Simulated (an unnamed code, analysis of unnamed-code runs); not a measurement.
# V_K centre in CaF2: hyperfine coupling, PBE0

Aim: the hyperfine coupling of the V_K centre in CaF2, to be set beside the measurement. Set-up: PBE0, 96-site cell, PBE lattice, 420 eV, k: the zone centre alone, relaxed with the hybrid. The model is a cell of 96 host atoms. The isotropic coupling follows from the spin density at the nucleus, the nuclear g-factor and the total spin. Exact exchange opens the gap, stiffens bonds and lessens the self-interaction error, at many times the cost.

Measured beforehand: 19F of the F2- molecule, contact part, printed as 267 G: 748.3 MHz, by EPR (spin resonance) (quoted in “Geometry and charge distribution of H centres in the fluorite structure”, 1981, S Parker, K S Song, C R A Catlow and A M Stoneham, quoting earlier work (1974)). The calculation is set beside it at the end.

Main program and level: unnamed code; plane-wave PAW DFT, PBE0; relaxation of all atoms of a defect supercell.

In doubt: the hybrid run may have settled on a false gap or state (step 2), so the values of those runs are not to be relied on.

## (1) The starting structure

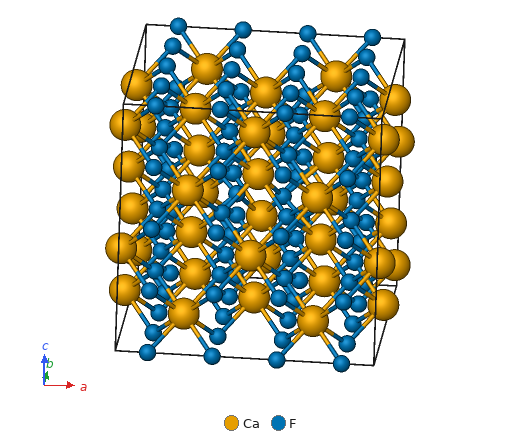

Start, viewed slightly off an axis; calcium orange, fluorine blue. Some periodic images of atoms are drawn too.

The cell holds 96 atoms: 32 Ca and 64 F. Its edges and angles: a = 11.021 Å, b = 11.021 Å, c = 11.021 Å, α = 90.0°, β = 90.0°, γ = 90.0°. It derives from CaF2 (space group Fm-3m). Nearest the centre at fractional (0.250, 0.375, 0.375): F6 at 0.99 Å, F12 at 0.99 Å, Ca16 at 1.95 Å, Ca27 at 1.95 Å, F33 at 3.08 Å, F31 at 3.08 Å, F22 at 3.08 Å, F20 at 3.08 Å. The cell carries charge +1.

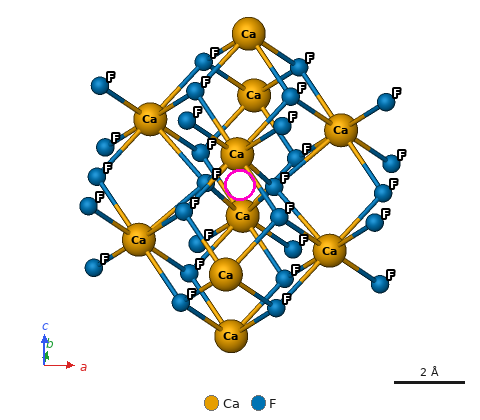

The atoms within 5 Å of the centre. A ring marks the centre wherever it is empty.

The host's primitive cell comes from a first run (plane-wave PAW DFT, PBE; relaxation of the host's cell and atoms): vectors of 3.896, 3.896 and 3.896 Å. That is 13.94 Å³ an atom, 2.7 % over the diffraction cell's volume. The supercell is built on it.

## (2) Relaxation, charge +1

Every later number rests on the structure around the defect, so the atoms are relaxed at the host's lattice first.

Input file relax/input.yaml:

```yaml
relax:
  f_tol: 0.02
  max_steps: 80
  escape_saddle: false
crystal:
  lattice:
    - [11.02087041, 0.0, 0.0]
    - [0.0, 11.02087041, 0.0]
    - [0.0, 0.0, 11.02087041]
  atoms:
    - { symbol: Ca, position: [0.0, 0.0, 0.0] }
    - { symbol: Ca, position: [0.0, 0.25, 0.25] }
    - { symbol: Ca, position: [0.25, 0.0, 0.25] }
    - { symbol: Ca, position: [0.25, 0.25, 0.0] }
    - { symbol: F, position: [0.125, 0.125, 0.125] }
    - { symbol: F, position: [0.160432773, 0.375, 0.375] }
    - { symbol: F, position: [0.375, 0.125, 0.375] }
    - { symbol: F, position: [0.375, 0.375, 0.125] }
    - { symbol: F, position: [0.125, 0.125, 0.375] }
    - { symbol: F, position: [0.125, 0.375, 0.125] }
    - { symbol: F, position: [0.375, 0.125, 0.125] }
    - { symbol: F, position: [0.339567227, 0.375, 0.375] }
[... 1 atom line left out ...]
    - { symbol: Ca, position: [0.0, 0.25, 0.75] }
[... 1 atom line left out ...]
    - { symbol: Ca, position: [0.25, 0.25, 0.5] }
    - { symbol: F, position: [0.125, 0.125, 0.625] }
[... 2 atom lines left out ...]
    - { symbol: F, position: [0.375, 0.375, 0.625] }
[... 1 atom line left out ...]
    - { symbol: F, position: [0.125, 0.375, 0.625] }
    - { symbol: F, position: [0.375, 0.125, 0.625] }
[... 1 atom line left out ...]
    - { symbol: Ca, position: [0.0, 0.5, 0.0] }
    - { symbol: Ca, position: [0.0, 0.75, 0.25] }
    - { symbol: Ca, position: [0.25, 0.5, 0.25] }
[... 1 atom line left out ...]
    - { symbol: F, position: [0.125, 0.625, 0.125] }
[... 1 atom line left out ...]
    - { symbol: F, position: [0.375, 0.625, 0.375] }
[... 1 atom line left out ...]
    - { symbol: F, position: [0.125, 0.625, 0.375] }
[... 1 atom line left out ...]
    - { symbol: F, position: [0.375, 0.625, 0.125] }
[... 1 atom line left out ...]
    - { symbol: Ca, position: [0.0, 0.5, 0.5] }
[... 1 atom line left out ...]
    - { symbol: Ca, position: [0.25, 0.5, 0.75] }
    - { symbol: Ca, position: [0.25, 0.75, 0.5] }
    - { symbol: F, position: [0.125, 0.625, 0.625] }
[... 5 atom lines left out ...]
    - { symbol: F, position: [0.375, 0.625, 0.625] }
[... 2 atom lines left out ...]
    - { symbol: Ca, position: [0.5, 0.25, 0.25] }
[... 3 atom lines left out ...]
    - { symbol: F, position: [0.625, 0.375, 0.375] }
    - { symbol: F, position: [0.875, 0.125, 0.375] }
    - { symbol: F, position: [0.875, 0.375, 0.125] }
    - { symbol: F, position: [0.625, 0.125, 0.375] }
    - { symbol: F, position: [0.625, 0.375, 0.125] }
[... 1 atom line left out ...]
    - { symbol: F, position: [0.875, 0.375, 0.375] }
    - { symbol: Ca, position: [0.5, 0.0, 0.5] }
    - { symbol: Ca, position: [0.5, 0.25, 0.75] }
[... 5 atom lines left out ...]
    - { symbol: F, position: [0.875, 0.375, 0.625] }
[... 1 atom line left out ...]
    - { symbol: F, position: [0.625, 0.375, 0.625] }
[... 2 atom lines left out ...]
    - { symbol: Ca, position: [0.5, 0.5, 0.0] }
    - { symbol: Ca, position: [0.5, 0.75, 0.25] }
[... 4 atom lines left out ...]
    - { symbol: F, position: [0.875, 0.625, 0.375] }
[... 1 atom line left out ...]
    - { symbol: F, position: [0.625, 0.625, 0.375] }
[... 3 atom lines left out ...]
    - { symbol: Ca, position: [0.5, 0.5, 0.5] }
[... 10 atom lines left out ...]
    - { symbol: F, position: [0.875, 0.875, 0.875] }
total_charge: 1
basis:
  ecutwfc: 420
  xc_grid: 2
hamiltonian:
  xc: pbe0
kpoints:
  mp_grid: { grid: [1, 1, 1] }
magnetization:
  spin_polarized: true
  initial_magnetization: 1
  spin_locking: { lock_magnetization: hard }
scf:
  occupations: { method: fermi_dirac, width: 0.01 }
  max_iter: 120
output:
  forces: true
checkpoint:
  write: "../relax.run"
  compress: false
  write_wavefunctions: true
  write_every: 100000
```

On the command line:

```bash
dft run input.yaml --threads 4 --pin off --max-ram 14131MiB --backend cpu --events-out ev --progress --plain --runs-dir out
```

Numbers of over 12 decimals in the logs are rounded to 6 here.

The program printed:

```text
[... repeated set-up lines and file paths are left out, and long positions are rounded to six places ...]
Engine: dft, aarch64-unknown-linux-gnu
Pseudopotentials: kind: paw
Pseudopotential: Ca, paw, valence charge 10, recommended cutoff 420 eV (normal), Ca.paw
Pseudopotential: F, paw, valence charge 7, recommended cutoff 420 eV (normal), F.paw
Functional definition: PBE0
  parameter a = 0.25
  parameter kappa = 0.804
  parameter beta = 0.066725
  exchange = (1 - a)*pbe_x(kappa = kappa, mu = beta*pi^2/3) + a*exact_x
  correlation = pbe_c(beta = beta)
Crystal: 96 atoms, lattice volume = 1338.590 Å³
Basis set: ecut = 420 eV, 26145 PW (Γ), exchange–correlation on 150×150×150 points (8 copies of the dense FFT grid, shifted against one another)
Bands: 480, of which v1, the nominal top of the filled ones, is band 384 counted from 1 (383 counted from 0)
Symmetry: 8 space group operations
Space group: Cmmm (ITA 65), of the structure as read, at distance tolerance 1.1e-4 Å
Magnetic group: BNS 65.481 (UNI 579), of the structure as read, at distance tolerance 1.1e-4 Å
k-points: 1
Non-local potential: Ca, projectors of the file, l = 0: 3, l = 1: 2, l = 2: 2
Non-local potential: F, projectors of the file, l = 0: 2, l = 1: 2, l = 2: 1
PAW form: soft (Blöchl's): semilocal exchange-correlation on the pseudo side does not see the compensation charge
PAW frozen core: Ca, regenerated for the run's functional, and the local potential with it (the file was generated under x = pbe(κ = 0.804, μ = 0.219515), c = pbe(β = 0.066725))
PAW frozen core: F, regenerated for the run's functional, and the local potential with it (the file was generated under x = pbe(κ = 0.804, μ = 0.219515), c = pbe(β = 0.066725))
PAW one-centre angular grid: Ca, 110 points (default); XC on 64 Gauss nodes
PAW one-centre angular grid: F, 110 points (default); XC on 64 Gauss nodes
Initial density: superposition of atomic densities (chi_scale 0.1, normalization cell, long waves kept (reshape's long-wave potential 0.07 eV rms))
Starting moments: Σ|m| = 1 μB on 96 of 96 sites
Initial wavefunctions: pseudopotential atomic-orbital guess
Functional: x = pbe(κ = 0.804, μ = 0.219515), c = pbe(β = 0.066725), warm-up for x = 0.75 pbe(κ = 0.804, μ = 0.219515) + 0.25 exact, c = pbe(β = 0.066725)
iter 1 solved again at ethr=4.12e-2 eV; its pass at ethr=1.00e-1 eV (dr2=3.16e2 eV) is discarded
SCF iter   1: F=—  HF=-110172.336761 eV  |F-HF|=—  |Δ(HF+E_count)|=         —  Δρ=7.90e-2 (↑7.64e-2 ↓7.90e-2)  dr2=3.20e2  dr2_m=7.66e-1  M=1.000 μB ∫|m|=1.102 μB  β_m=0.30  ethr=4.12e-2  ⟨swp⟩=3.0  Hψ=5427  notcnv=0
preconditioner: auto → none  [insulator: Δε(μ)=0.789 eV  Ē_g=15.738 eV  σ=0.010 eV  W_gap=1.00  n_scr=364 (ndim 8)  ℏωp=26.9 eV  f_vac=0.000  D(μ)=0.00/eV (n_scr^D=0)]
iter 2 solved again at ethr=3.77e-3 eV; its pass at ethr=4.12e-2 eV (dr2=2.89e1 eV) is discarded
SCF iter   2: F=—  HF=-110083.577943 eV  |F-HF|=—  |Δ(HF+E_count)|=    8.88e1  Δρ=2.29e-2 (↑2.11e-2 ↓2.29e-2)  dr2=2.90e1  dr2_m=1.07e-1  M=1.000 μB ∫|m|=1.053 μB  β_m=0.31  ethr=3.77e-3  ⟨swp⟩=15.0  Hψ=5251  notcnv=0  defer=4
spin=Collinear: Kerker preconditioning applied to the charge; magnetization (m = ρ↑ − ρ↓) channel mixes plain (no charge-response kernel on spin).
SCF iter   3: F=—  HF=-110079.605906 eV  |F-HF|=—  |Δ(HF+E_count)|=    3.97e0  Δρ=1.51e-2 (↑1.42e-2 ↓1.51e-2)  dr2=1.67e1  dr2_m=4.31e-2  M=1.000 μB ∫|m|=1.064 μB  β_m=0.65  ethr=3.77e-3  ⟨swp⟩=8.0  Hψ=2060  notcnv=0
SCF iter   4: F=—  HF=-110075.305660 eV  |F-HF|=—  |Δ(HF+E_count)|=    4.30e0  Δρ=1.49e-2 (↑5.49e-3 ↓1.49e-2)  dr2=3.37e0  dr2_m=6.28e-1  M=1.000 μB ∫|m|=1.154 μB  β_m=0.81  ethr=2.18e-3  ⟨swp⟩=13.0  Hψ=2957  notcnv=0
SCF iter   5: F=—  HF=-110076.009312 eV  |F-HF|=—  |Δ(HF+E_count)|=   7.04e-1  Δρ=1.33e-2 (↑5.07e-3 ↓1.33e-2)  dr2=3.90e0  dr2_m=3.01e-1  M=1.000 μB ∫|m|=1.133 μB  β_m=0.66  ethr=4.39e-4  ⟨swp⟩=17.0  Hψ=2771  notcnv=0
SCF iter   6: F=—  HF=-110075.571950 eV  |F-HF|=—  |Δ(HF+E_count)|=   4.37e-1  Δρ=7.34e-3 (↑1.55e-3 ↓7.34e-3)  dr2=1.50e0  dr2_m=1.57e-1  M=1.000 μB ∫|m|=1.113 μB  β_m=0.80  ethr=4.39e-4  ⟨swp⟩=7.5  Hψ=1995  notcnv=0
SCF iter   7: F=—  HF=-110075.756313 eV  |F-HF|=—  |Δ(HF+E_count)|=   1.84e-1  Δρ=1.25e-2 (↑1.71e-3 ↓1.25e-2)  dr2=2.16e0  dr2_m=4.57e-1  M=1.000 μB ∫|m|=1.171 μB  β_m=0.63  ethr=1.96e-4  ⟨swp⟩=7.0  Hψ=2120  notcnv=0  defer=1
SCF iter   8: F=—  HF=-110075.737194 eV  |F-HF|=—  |Δ(HF+E_count)|=   1.91e-2  Δρ=5.10e-3 (↑8.97e-4 ↓5.10e-3)  dr2=7.48e-1  dr2_m=7.73e-2  M=1.000 μB ∫|m|=1.108 μB  β_m=0.60  ethr=1.96e-4  ⟨swp⟩=5.0  Hψ=1955  notcnv=0  defer=1
SCF iter   9: F=—  HF=-110075.765061 eV  |F-HF|=—  |Δ(HF+E_count)|=   2.79e-2  Δρ=3.76e-3 (↑7.59e-4 ↓3.76e-3)  dr2=4.13e-1  dr2_m=4.06e-2  M=1.000 μB ∫|m|=1.095 μB  β_m=0.33  ethr=9.75e-5  ⟨swp⟩=10.5  Hψ=2117  notcnv=0  defer=3
SCF iter  10: F=—  HF=-110075.780034 eV  |F-HF|=—  |Δ(HF+E_count)|=   1.50e-2  Δρ=1.37e-3 (↑3.75e-4 ↓1.37e-3)  dr2=2.77e-2  dr2_m=7.08e-3  M=1.000 μB ∫|m|=1.091 μB  β_m=0.66  ethr=5.39e-5  ⟨swp⟩=15.5  Hψ=2546  notcnv=0  defer=2
SCF iter  11: F=—  HF=-110075.786828 eV  |F-HF|=—  |Δ(HF+E_count)|=   6.79e-3  Δρ=4.42e-3 (↑2.70e-4 ↓4.42e-3)  dr2=4.08e-1  dr2_m=5.75e-2  M=1.000 μB ∫|m|=1.096 μB  β_m=0.66  ethr=3.61e-6  ⟨swp⟩=20.0  Hψ=3125  notcnv=4  defer=8
[...]
SCF 7 converged in 2 iterations: F = -110107.274765 eV  dr2 = 1.91e-9
  Residual-converged pass: ⟨swp⟩=2.0  Hψ=1494  notcnv=0  max |occ|·‖R‖ = 2.3e-6 eV (tolerance 3.3e-6 eV)  dr2=1.67e-9  dr2_m=6.45e-10  dr2_onsite=2.04e-10  max |Δocc| = 9.0e-25
hybrid outer 6: dexx = +1.446e-9 eV, tail = 1.23e-8 eV, Δε = 2.86e-4 eV (about 6.79e-4 eV left of the loop's levels), ΔF = 8.28e-5 eV/Å (tail 6.69e-4)
The gap between the highest filled level (band 382 at σ=↓ k=0, 1.308 eV) and the lowest unfilled level (band 383 at σ=↓ k=0, 2.003 eV) of the accepted state, 0.695 eV, is smaller than 0.777 eV, by which the exchange kernel's term at q+G=0 lowers a full level [...]
this state was not tested for a lower state beside it, because the functional holds exact exchange (a hybrid, or Hartree-Fock), whose exchange loop this test does not read (fock_operator); [...]
relax step   1: F+E_penalty+E_count = -110107.27476459 eV  Δ(F+E_penalty+E_count) = +0.000e0 eV  max|allowed force component| = 2.342e0 eV/Å  Δτ_max = 0.0000 Å  (92 SCF iters, accepted)
[...]
relax step   2: F+E_penalty+E_count = -110108.43299311 eV  Δ(F+E_penalty+E_count) = -1.158e0 eV  max|allowed force component| = 3.559e-1 eV/Å  Δτ_max = 0.1946 Å  (11 SCF iters, dr2 threshold 1.00e-4 eV, accepted)
relax step   3: F+E_penalty+E_count = -110108.59719338 eV  Δ(F+E_penalty+E_count) = -1.642e-1 eV  max|allowed force component| = 2.278e-1 eV/Å  Δτ_max = 0.0494 Å  (11 SCF iters, dr2 threshold 7.92e-6 eV, accepted)
relax step   4: F+E_penalty+E_count = -110108.62883118 eV  Δ(F+E_penalty+E_count) = -3.164e-2 eV  max|allowed force component| = 6.721e-2 eV/Å  Δτ_max = 0.0358 Å  (11 SCF iters, dr2 threshold 3.24e-6 eV, accepted)
relax step   5: F+E_penalty+E_count = -110108.61563598 eV  Δ(F+E_penalty+E_count) = +1.320e-2 eV  max|allowed force component| = 1.713e-1 eV/Å  Δτ_max = 0.0375 Å  (12 SCF iters, rejected (line search))
[...]
relax step   6: F+E_penalty+E_count = -110108.63589948 eV  Δ(F+E_penalty+E_count) = -7.068e-3 eV  max|allowed force component| = 1.536e-2 eV/Å  Δτ_max = 0.0183 Å  (12 SCF iters, accepted)
hybrid SCF converged: 3 outer / 12 inner (+0 warm-up), last move |dexx| = 1.15e-8 eV, tail = 2.40e-8 eV
Magnetization: 1.0000 μB (384.0000 up, 383.0000 down)
Absolute magnetization: 1.1330 μB (∫|ρ↑−ρ↓|, with the PAW one-centre terms)
Spin contamination: 0.0062 ħ² per cell (⟨S²⟩ above its minimum at these occupations)
Per-site moments (μB) at R_I (Å): [(-2.1870919319800897e-7, 0.978111), (4.027993691581282e-5, 0.948374), (3.6030236029879275e-6, 0.979288), [... 93 left out ...]
Free energy (F): -110108.635899 eV
Harris-Foulkes:  -110108.635899 eV  (|F-HF|=5.40e-9)
Internal energy: -110108.635899 eV  (E = F + TS)
E sigma→0 (E₀):  -110108.635899 eV
Fermi energy:    2.766817 (↑ 6.045283, ↓ 2.763325) eV
--- Per-component energies (eV) ---
  E_band       = -8200.965379
  E_kinetic    = 22279.302242
  E_local      = -58100.622369  (includes V_loc(G=0)·N_el)
  E_nonlocal   = 6626.767672
  E_hartree    = 20754.120894
  E_xc         = -7364.719604
  E_vxc        = -9321.144960  (∫ρ·V_xc dr)
  E_exx        = -2953.292979  (= α·E_x^exact, valence–valence)
  E_paw        = -39594.262394  (= ΣΔE_a)
  E_vpaw       = -5287.053588  (= ΣTr[D̂ρ^β])
  E_aug_tail   = 0.130363  (compensation charges beyond the density's cutoff)
  E_ewald      = -51749.578290
  E_core_change = -6.481438  (= ΣΔE_core)
  E_smearing   = -0.000000  (= −TS)
  E_closure    = 0.000004  (closes the sum)
  E_deformation_potential = 14.677890  (in the stress; not in F)
  Σ components = -110108.635899   (vs F -110108.635899, Δ=0.00e0)
--- Forces (eV/Å), atoms counted from 1 ---
  atom   1  Ca    -0.00905355     0.00128970     0.00128970
  atom   2  Ca    -0.00126038     0.00290473     0.00290473
  [... 3 atoms left out ...]
  atom   6  F     -0.00382724     0.00000000     0.00000000
  [... 2 atoms left out ...]
  atom   9  F      0.00438546     0.00593500    -0.00123060
  atom  10  F      0.00438546    -0.00123060     0.00593500
  [... 1 atom left out ...]
  atom  12  F      0.00382724     0.00000000     0.00000000
  [... 3 atoms left out ...]
  atom  16  Ca     0.00000000    -0.00086995     0.00086995
  [... 3 atoms left out ...]
  atom  20  F     -0.00438546     0.00123060    -0.00593500
  [... 1 atom left out ...]
  atom  22  F      0.00438546     0.00123060    -0.00593500
  [... 4 atoms left out ...]
  atom  27  Ca     0.00000000     0.00086995    -0.00086995
  [... 3 atoms left out ...]
  atom  31  F     -0.00438546    -0.00593500     0.00123060
  [... 1 atom left out ...]
  atom  33  F      0.00438546    -0.00593500     0.00123060
  [... 63 atoms left out ...]
  max |Σ_I F_I| component: 7.37e-18 eV/Å
--- Band table (eV) ---
  k-point 0 ↑: bands = ["-37.2484", "-37.2465", "-37.2443", "-37.2438", [... 428 left out ...] "13.8175", "13.8195", "13.8221", "13.8391"]
  k-point 0 ↓: bands = ["-37.2483", "-37.2464", "-37.2442", "-37.2438", [... 428 left out ...] "13.8194", "13.8218", "13.8316", "13.8391"]
  guard bands above this table: 44 of the run's 480 bands. The solve was not asked for them (output.publish_guard_bands: true or output.eigenvalues: true publishes all)
--- Relaxed structure (6 steps of the walk, 5 accepted, 0 SCFs on fresh bases) ---
  F+E_penalty+E_count = -110108.63589948 eV   max|allowed force component| = 1.536e-2 eV/Å
  atoms:
    - { symbol: Ca, position: [-0.000173, -0.001088, -0.001088] }
    - { symbol: Ca, position: [-0.004328, 0.243066, 0.243066] }
    [... 3 atoms left out ...]
    - { symbol: F, position: [0.162207, 0.375, 0.375] }
    [... 2 atoms left out ...]
    - { symbol: F, position: [0.123214, 0.128656, 0.378434] }
    - { symbol: F, position: [0.123214, 0.378434, 0.128656] }
    [... 1 atom left out ...]
    - { symbol: F, position: [0.337793, 0.375, 0.375] }
    [... 3 atoms left out ...]
    - { symbol: Ca, position: [0.250000, 0.234286, 0.515714] }
    [... 3 atoms left out ...]
    - { symbol: F, position: [0.376786, 0.371566, 0.621344] }
    [... 1 atom left out ...]
    - { symbol: F, position: [0.123214, 0.371566, 0.621344] }
    [... 4 atoms left out ...]
    - { symbol: Ca, position: [0.250000, 0.515714, 0.234286] }
    [... 3 atoms left out ...]
    - { symbol: F, position: [0.376786, 0.621344, 0.371566] }
    [... 1 atom left out ...]
    - { symbol: F, position: [0.123214, 0.621344, 0.371566] }
    [... 63 atoms left out ...]
```

It took 1.6 h on 4 threads of Arm Neoverse V2, shared host; peak memory 6.6 GiB; 6.1 h of CPU time.

[end of part 1 of 2]

[Logs are printed without paths, hosts, clocks, repeated set-up lines and the standing remarks that a program may print on its own settings, such as how far it seeks lower states.]

[Hosts, paths, dates, database ids (printed as entryN), source tags and the programs' standing remarks are cut or masked in the printed files.]

[For some hosts the program warned that the k-mesh of the response run may be too coarse for force constants and the static dielectric constant; such warnings are not shown here.]
